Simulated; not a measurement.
# Phonons of GaAs (F-43m) against volume, part 3 of 3

Aim: how do the optical modes of GaAs (F-43m) move with volume?

DFT r2SCAN, scalar-relativistic, plane waves, PAW; PAW set soft_1.

So far, mean static dielectric tensor (ions relaxed, fixed cell): step 4 (zone-centre response at rest) 13.6; step 6 (volume ratio 1.06) 15.2.

### 8. Modes of this member: 0.9 times the volume at rest

The zone-centre modes follow for 0.9 times the volume at rest, with the response to a field.

Contents of input.yaml:

```yaml
crystal:
  lattice:
    - [0.0, 2.7351291148, 2.7351291148]
    - [2.7351291148, 0.0, 2.7351291148]
    - [2.7351291148, 2.7351291148, 0.0]
  atoms:
    - { symbol: Ga, position: [0.0, 0.0, 0.0] }
    - { symbol: As, position: [0.75, 0.75, 0.75] }
kpoints:
  mp_grid: { grid: [16, 16, 16] }
hamiltonian:
  xc: r2scan
  pseudopotentials: { kind: paw, paw: { folder: soft_1 } }
scf:
  occupations: { method: fixed }
output:
  eigenvalues: true
phonons:
  method: dfpt
  dielectric: true
  rigid_motions: translations
```

Started as:

```bash
$ dft run input.yaml --threads 4 --pin off --max-ram 10240MiB --backend cpu --events-out ev --progress --plain --runs-dir out
```

Numbers of over 12 decimals in the logs are rounded to 6 here.

The log of the run:

```text
[...]
Crystal: 2 atoms, lattice volume = 40.923 Å³
Basis set: ecut = 500 eV, 1037 PW (Γ), exchange–correlation on 150×150×150 points (125 copies of the dense FFT grid, shifted against one another)
Bands: 18, of which v1, the nominal top of the filled ones, is band 14 counted from 1 (13 counted from 0)
Symmetry: 24 space group operations
k-points: 621 of 4096 (irreducible under 4 space group operations, time reversal used)
[...]
optical modes at Γ + LO–TO along q̂ = [1.0000, 0.0000, 0.0000]:
      ω (cm⁻¹)  modes    IR ((D/Å)²/amu)
[...]
optical modes at Γ + LO–TO along q̂ = [0.0000, 1.0000, 0.0000]:
      ω (cm⁻¹)  modes    IR ((D/Å)²/amu)
        300.89      2             4.9222
        320.79      1             2.4611
  optical modes at Γ + LO–TO along q̂ = [0.0000, 0.0000, 1.0000]:
      ω (cm⁻¹)  modes    IR ((D/Å)²/amu)
        300.89      2             4.9222
        320.79      1             2.4611
[key lines of the parts left out:]
SCF converged after 9 iterations
Free energy (F): -8655.648931 eV
Fermi energy:    9.073747 eV
```

Wall time 1.8 min (4 threads of AMD EPYC 9B45 (Zen 5), shared host); peak memory 2.9 GiB; 6.8 min of CPU time.

Numbers from this step:

- sum-rule residual before enforcement: 6.17e-5 eV/Å²
- miss of the charge sum rule: 1.46e-4 e
- estimated error of the dielectric tensor: 0.03054
- estimated error of the Born charges: 0.01575 e
- highest optical mode at the zone centre (no LO-TO term): 300.9 cm⁻¹
- lowest optical zone-centre mode: 300.9 cm⁻¹
- mean high-frequency dielectric constant: 10.37
- largest Born charge (third of the trace): 1.963 e
- mean static dielectric constant: 11.78
- top of the zone-centre spectrum with the field: 320.8 cm⁻¹

Without the LO-TO term. Patterns of degenerate modes are one choice out of their space. Modes at Γ, with each element's share of the kinetic energy:

| mode | frequency (cm⁻¹) | symmetry | Ga % | As % |
| --- | --- | --- | --- | --- |
| 1 | 0.0 | acoustic | 48 | 52 |
| 2 | 0.0 | acoustic | 48 | 52 |
| 3 | 0.0 | acoustic | 48 | 52 |
| 4 | 300.9 | T2 | 52 | 48 |
| 5 | 300.9 | T2 | 52 | 48 |
| 6 | 300.9 | T2 | 52 | 48 |

Transverse modes. Infrared lines, with heights relative to the strongest:

| position (cm⁻¹) | label | relative intensity |
| --- | --- | --- |
| 301 | T2 | 100 |

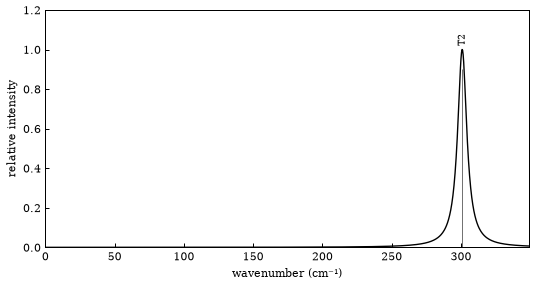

The infrared spectrum, broadened with Lorentzians of width 8 cm⁻¹; bars mark the lines.

The optical mode without the LO-TO term lies at 300.9 cm⁻¹.

For the mean static dielectric tensor (ions relaxed, fixed cell), step 4 gave 13.6; this run, with volume ratio 0.9, gives 11.8 (-13 %).

### 9. The series together

The members are set side by side, also those not shown above.

Each row is one cell with its response, relaxed at fixed volume as far as symmetry leaves anything free; energies are extrapolated to zero smearing, and E0 is that at rest; shape and atoms are relaxed in each cell where symmetry leaves them free. State of the crystal along the series:

| volume ratio | V (Å³/atom) | pressure (GPa) | E - E0 (meV/atom) | gap on mesh (eV) | ε∞ | ε0 | largest Born charge in size, a third of the trace (e) | top mode with the field, highest of q along x, y and z (cm⁻¹) |
| --- | --- | --- | --- | --- | --- | --- | --- | --- |
| 0.9 | 20.46 | 9.694 | 62.43 | 1.546 | 10.37 | 11.78 | 1.963 | 320.8 |
| 0.92 | 20.92 | 7.301 | 38.38 | 1.587 | 10.56 | 12.07 | 2 | 313.5 |
| 0.94 | 21.37 | 5.16 | 20.76 | 1.474 | 10.77 | 12.39 | 2.037 | 306.4 |
| 0.96 | 21.82 | 3.246 | 8.878 | 1.3 | 11.01 | 12.74 | 2.073 | 299.6 |
| 0.98 | 22.28 | 1.534 | 2.142 | 1.131 | 11.29 | 13.13 | 2.109 | 293 |
| 0.99 | 22.51 | 0.747 | 0.5272 | 1.049 | 11.44 | 13.34 | 2.127 | 289.8 |
| 1 | 22.73 | 0.003 | 0 | 0.968 | 11.6 | 13.56 | 2.145 | 286.7 |
| 1.02 | 23.19 | -1.365 | 1.971 | 0.8097 | 11.96 | 14.04 | 2.182 | 280.4 |
| 1.04 | 23.64 | -2.588 | 7.612 | 0.6566 | 12.38 | 14.6 | 2.218 | 274.4 |
| 1.06 | 24.1 | -3.679 | 16.53 | 0.5085 | 12.88 | 15.24 | 2.254 | 268.4 |

Without the LO-TO term; each mode is tracked from rest by its pattern, and modes that stay within 0.3 cm⁻¹ of each other stand once; shape and atoms are relaxed in each cell where symmetry leaves them free. Optical modes along the series:

| V (Å³/atom) | mode 4 T2 (cm⁻¹) |
| --- | --- |
| 20.46 | 300.9 |
| 20.92 | 293.1 |
| 21.37 | 285.7 |
| 21.82 | 278.6 |
| 22.28 | 271.7 |
| 22.51 | 268.4 |
| 22.73 | 265.1 |
| 23.19 | 258.8 |
| 23.64 | 252.7 |
| 24.1 | 246.8 |

From cubic fits (parabolas where under five rows exist) of ln ω and P against ln V through the rows within about 4 % of rest: γ = −d ln ω / d ln V and dω/dP = γ ω / B. Slopes at rest:

| mode | fitted frequency at rest (cm⁻¹) | Grüneisen parameter γ | dω/dP (cm⁻¹/GPa) |
| --- | --- | --- | --- |
| mode 4 T2 | 265.1 | 1.22 | 4.46 |
| longitudinal mode | 286.7 | 1.1 | 4.35 |

### 10. What came out

| Property | Result |
| --- | --- |
| members | 10 |
| highest optical mode at the zone centre (no LO-TO term), at rest | 265.1 cm⁻¹ |
| bulk modulus at rest | 72.4 GPa |
| mode 4 T2, γ | 1.22 |
| longitudinal mode, γ | 1.10 |

In words: The series spans -3.7 to 9.7 GPa, and the slope at rest gives a bulk modulus of 72 GPa. The transverse optical mode has γ = 1.22 and moves by 4.5 cm⁻¹ for each GPa, the longitudinal one has γ = 1.10 and moves by 4.3. ε∞ is 11.60 at rest, with d ln ε∞ / d ln V = 1.44. One k mesh and one cutoff serve the ground states and modes of all volumes; the field response picks its own mesh. With the field response the log warns that the k mesh is coarse for the force constants too, so the frequencies are to be taken as unconverged. These are harmonic frequencies at zero temperature: anharmonic shifts, linewidths and thermal expansion are left out. The PAW files were made for PBE; the program adapts parts of them to the functional of the run, but their partial waves stay those of PBE, an approximation that was not tested in this session. Only the zone centre was solved, so an instability at another wavevector cannot show here.

[Logs are printed without paths, hosts, clocks, repeated set-up lines and the standing remarks that a program may print on its own settings, such as how far it seeks lower states.]

[Hosts, paths, dates, database ids (printed as entryN), source tags and the programs' standing remarks are cut or masked in the printed files.]
